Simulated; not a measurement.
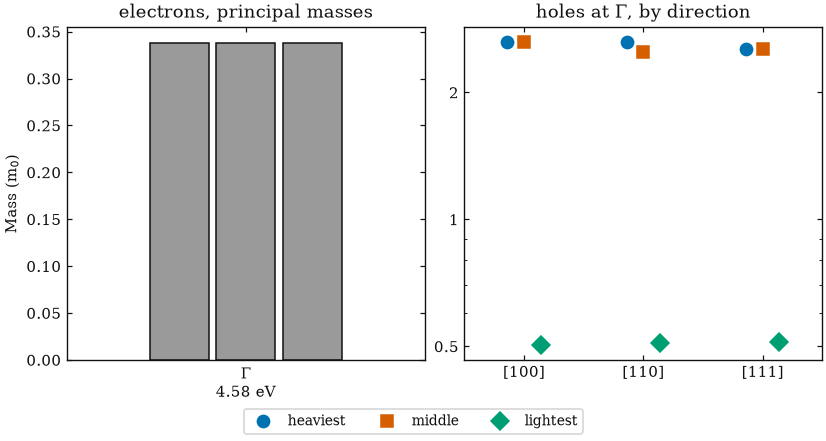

Effective masses at the band extrema of rocksalt KI, space group Fm-3m, 2 atoms in the primitive cell, in a cell relaxed beforehand (cubic a = 7.092 Å), in units of the free-electron mass, from finite differences of the levels. Left, the three principal masses of each conduction valley, with its energy above the valence top; right, the masses of the bands that meet at the valence top.

Method: r2SCAN, built-in PAW set, no spin polarisation, no spin-orbit coupling, 6×6×6 k mesh, 500 eV cutoff.

Q: What are the masses of the lowest valley?

A: It lies at Γ, 4.58 eV above the valence top, and is isotropic with m* = 0.338.

Q: How do the hole masses depend on direction?

A: Along [100] 2.63, 2.63 and 0.504; along [110] 2.63, 2.49 and 0.51; along [111] 2.54, 2.54 and 0.512.

Spin-orbit coupling is left out, which matters for I. The PAW data sets were made with another functional. LDA, GGA and most meta-GGA functionals understate gaps. Without spin-orbit coupling the bands that meet at the top aren't the heavy and light holes of experiment. An understated gap makes light masses too light.

Cost: a run of the calculation behind this (2 atoms in its input, 3 SCF iterations) needed 4.5 s (wall time) on one thread of Intel Xeon Platinum 8488C (Sapphire Rapids), with a peak memory of 0.54 GiB. The host was shared, and the program was a development build.
